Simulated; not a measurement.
**SiH5 (doublet): correlated methods under varied settings at distance Si1–H5 along a hydrogen transfer = 2.072 Å**

Aim: run SiH5 (doublet) at one geometry under a spread of methods and options, and see what each costs and gives.

Program: an electronic-structure code, Gaussian basis. Level of theory: the settings change from run to run. These are calculated values, not measurements.

10 further runs of the same task are left out: 9 that didn't finish, 1 set aside as unsound or not needed.

## (1) The geometry

The geometry derives from fragments relaxed apart (PBE0/def2-TZVP) and kept rigid, so it is no stationary point. A hydrogen atom is moved between rigid fragments.

6 atoms, charge 0, spin multiplicity 2.

Atoms are counted from 1 here; the program's logs count them from 0.

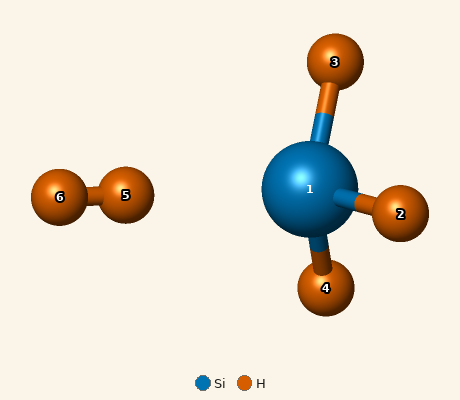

The geometry (silicon blue, hydrogen orange); atoms are numbered from 1 in the order of the file.

## (2) CASSCF(3,4)/def2-mTZVP

in.yaml reads:

```yaml
crystal:
  periodic: [false, false, false]
  atoms:
    - {symbol: Si, position_ang: [-0.103589, 0.000000, 0.000000]}
    - {symbol: H, position_ang: [-0.598461, 1.399708, 0.000000]}
    - {symbol: H, position_ang: [-0.598461, -0.699854, 1.212183]}
    - {symbol: H, position_ang: [-0.598461, -0.699854, -1.212183]}
    - {symbol: H, position_ang: [1.968411, 0.000000, 0.000000]}
    - {symbol: H, position_ang: [2.713411, 0.000000, 0.000000]}
basis:
  gaussian: {orbitals: def2-mTZVP, fitting: {mean_field: def2-universal-jkfit}}
magnetization: {spin_polarized: false, initial_magnetization: 1}
correlation: {active_space: {window: {electrons: 3, orbitals: 4}, states: [{multiplicity: 2, weights: [1, 1]}]}}
```

Launch:

```
$ dft run in.yaml --threads 1 --pin off --events-out ev --progress --plain --max-ram 2393MiB
```

Standard output:

```text
Functional definition: HF
  name "HF"
  cite "Fock, Z. Phys. 61, 126 (1930) doi:10.1007/BF01340294"
  parent pbe
  exchange = exact_x
  correlation = 0
218 factors; integrals over basis functions are off by at most 6.5e-1 eV
mean field evaluation 1: about -7937.5372 eV, gradient 9.7e0 eV
mean field evaluation 2: about -7938.2309 eV, gradient 2.7e0 eV
mean field evaluation 4: about -7938.3082 eV, gradient 1.5e-1 eV
mean field -7938.30846327 eV, -291.7274552465 hartree, gradient 2.5e-6 eV, S^2 0.750000; 0 other end points of the search recorded, 0 dependent functions left out
reference -7938.30846327 eV, -291.7274552465 hartree; 10, 9 occupied and 27, 28 virtual orbitals, 218 factors
state -7938.76786386 eV, -291.7443379068 hartree
state -7933.41475543 eV, -291.5476148005 hartree
2 active orbitals were swapped for others, from the solution at -7936.00599632 eV, -291.6428411467 hartree to that at -7936.09130965 eV, -291.6459763537 hartree; typed "places" are swapped only where nearly empty or full, and so, without "given_window_search", are "orbital_numbers", "shells" and a window whose orbitals a file names under [Active]
Total energy: -7936.09130965 eV, -291.6459763537 hartree
```

It took 0.69 s on 1 thread of Arm Neoverse V1, shared host.

From the report: 24 determinants; active occupations (of the averaged states) 1.97, 0.50, 0.50, 0.02.

## (3) CCSD(T) on UHF/6-31G

in.yaml, as its differences from that of step 2:

```diff
@@ -10,4 +10,4 @@
 basis:
-  gaussian: {orbitals: def2-mTZVP, fitting: {mean_field: def2-universal-jkfit}}
-magnetization: {spin_polarized: false, initial_magnetization: 1}
-correlation: {active_space: {window: {electrons: 3, orbitals: 4}, states: [{multiplicity: 2, weights: [1, 1]}]}}
+  gaussian: {orbitals: 6-31G}
+magnetization: {spin_polarized: true, initial_magnetization: 1}
+correlation: {method: ccsd_t, electrons: all}
```

Same command.

Standard output (excerpt; [...] marks lines left out):

```text
Functional definition: HF
  name "HF"
  cite "Fock, Z. Phys. 61, 126 (1930) doi:10.1007/BF01340294"
  parent pbe
[...]
300 factors; integrals over basis functions are off by at most 9.1e-4 eV
[...]
mean field -7936.80382747 eV, -291.6721609006 hartree, gradient 8.0e-6 eV, S^2 0.761494; 0 other end points of the search recorded, 0 dependent functions left out
reference -7936.80382747 eV, -291.6721609006 hartree; 10, 9 occupied and 13, 14 virtual orbitals, 300 factors
second order -1.92554209 eV of doubles, -0.00000000 eV of singles
cycle   1  -2.40418256 eV  change   -4.8e-1 eV  update   5.6e-2
[...]
cycle   8  -2.65449507 eV  change    1.4e-5 eV  update   1.9e-5
perturbative correction -0.02720461 eV, -0.0009997510 hartree
Total energy: -7939.48552714 eV, -291.7707115459 hartree
```

Wall time 0.54 s (1 thread of Arm Neoverse V1, shared host).

From the report: ⟨S²⟩ of the determinant 0.761 (pure doublet: 0.75); correlation -2.6817 eV; T1 0.006; largest double amplitude 0.04.

## (4) MP2 on UHF/6-31G

in.yaml, as its differences from that of step 3:

```diff
@@ -12,2 +12,3 @@
 magnetization: {spin_polarized: true, initial_magnetization: 1}
-correlation: {method: ccsd_t, electrons: all}
+correlation: {method: mp2, electrons: valence}
+output: {forces: true}
```

Launched as before.

Standard output (excerpt; [...] marks lines left out):

```text
Functional definition: HF
  name "HF"
  cite "Fock, Z. Phys. 61, 126 (1930) doi:10.1007/BF01340294"
  parent pbe
[...]
300 factors; integrals over basis functions are off by at most 9.1e-4 eV
[...]
mean field -7936.80382747 eV, -291.6721609006 hartree, gradient 8.0e-6 eV, S^2 0.761494; 0 other end points of the search recorded, 0 dependent functions left out
5 core orbitals not correlated: weight in the atoms' cores, before any rotation towards them, 1.000 or more for the frozen orbitals, at most 0.000 for the correlated occupied ones
reference -7936.80382747 eV, -291.6721609006 hartree; 5, 4 occupied and 13, 14 virtual orbitals, 300 factors
second order -1.82900564 eV of doubles, -0.00000000 eV of singles
[...]
Total energy: -7938.63283310 eV, -291.7393756180 hartree
Atom 0 at    -0.103589     0.000000     0.000000 Å, force    -0.948310    -0.000004     0.000000 eV/Å
Atom 1 at    -0.598461     1.399708     0.000000 Å, force    -0.071122     0.448459    -0.000000 eV/Å
Atom 2 at    -0.598461    -0.699854     1.212183 Å, force    -0.071120    -0.224228     0.388373 eV/Å
Atom 3 at    -0.598461    -0.699854    -1.212183 Å, force    -0.071120    -0.224228    -0.388373 eV/Å
Atom 4 at     1.968411     0.000000     0.000000 Å, force     0.474992    -0.000000    -0.000000 eV/Å
Atom 5 at     2.713411     0.000000     0.000000 Å, force     0.686680     0.000000     0.000000 eV/Å
Dipole moment:     0.098031     0.000000     0.000000 e Å
```

Wall time 0.24 s (1 thread of Arm Neoverse V1, shared host).

From the report: ⟨S²⟩ of the determinant 0.761 (pure doublet: 0.75).

## (5) CASSCF(5,3)/cc-pVDZ

in.yaml, as its differences from that of step 4:

```diff
@@ -10,5 +10,5 @@
 basis:
-  gaussian: {orbitals: 6-31G}
-magnetization: {spin_polarized: true, initial_magnetization: 1}
-correlation: {method: mp2, electrons: valence}
+  gaussian: {orbitals: cc-pVDZ}
+magnetization: {spin_polarized: false, initial_magnetization: 1}
+correlation: {active_space: {window: {electrons: 5, orbitals: 3}}}
 output: {forces: true}
```

Launched as before.

Standard output (excerpt; [...] marks lines left out):

```text
Functional definition: HF
  name "HF"
  cite "Fock, Z. Phys. 61, 126 (1930) doi:10.1007/BF01340294"
  parent pbe
[...]
395 factors; integrals over basis functions are off by at most 1.3e-3 eV
[...]
mean field -7938.35584398 eV, -291.7291964555 hartree, gradient 1.7e-6 eV, S^2 0.750000; 0 other end points of the search recorded, 0 dependent functions left out
reference -7938.35584398 eV, -291.7291964555 hartree; 10, 9 occupied and 33, 34 virtual orbitals, 395 factors
state -7938.35584398 eV, -291.7291964555 hartree
[...]
Total energy: -7938.35584398 eV, -291.7291964555 hartree
Atom 0 at    -0.103589     0.000000     0.000000 Å, force    -1.400957    -0.000004     0.000000 eV/Å
Atom 1 at    -0.598461     1.399708     0.000000 Å, force     0.026617     0.115714    -0.000000 eV/Å
Atom 2 at    -0.598461    -0.699854     1.212183 Å, force     0.026619    -0.057855     0.100206 eV/Å
Atom 3 at    -0.598461    -0.699854    -1.212183 Å, force     0.026619    -0.057855    -0.100206 eV/Å
Atom 4 at     1.968411     0.000000     0.000000 Å, force     0.224144    -0.000000     0.000000 eV/Å
Atom 5 at     2.713411     0.000000     0.000000 Å, force     1.096959     0.000000    -0.000000 eV/Å
Dipole moment:     0.069842     0.000000    -0.000000 e Å
```

Run time: 0.51 s. Hardware: 1 thread of Arm Neoverse V1, shared host.

From the report: 3 determinants; active occupations 2.00, 2.00, 1.00. With so small a space the active step adds no correlation: the energy is the mean field's.

## (6) All runs side by side

Where basis and cores are those of an earlier FCI/6-31G run (-7939.4038 eV), and the state is the same kind, the miss against it is given.

| level | correlated | functions | energy (eV) | from FCI (meV) | time |
| --- | --- | --- | --- | --- | --- |
| CASSCF(3,4)/def2-mTZVP (mean of several states) |  | 37 | -7936.0913 |  | 0.69 s |
| CCSD(T) on UHF/6-31G | all | 23 | -7939.4855 |  | 0.54 s |
| MP2 on UHF/6-31G | valence | 23 | -7938.6328 | 771.0 | 0.24 s |
| CASSCF(5,3)/cc-pVDZ |  | 43 | -7938.3558 |  | 0.51 s |

## (7) Summary of results

| quantity | value |
| --- | --- |
| runs | 4 |
| quickest | MP2 on UHF/6-31G, 0.24 s |
| slowest | CASSCF(3,4)/def2-mTZVP (mean of several states), 0.69 s |

Total energies in different bases, with other cores or another treatment of relativity can't be set against each other. CASSCF(3,4)/def2-mTZVP (mean of several states) took 3 times as long as MP2 on UHF/6-31G; the jobs differ in more than the method.
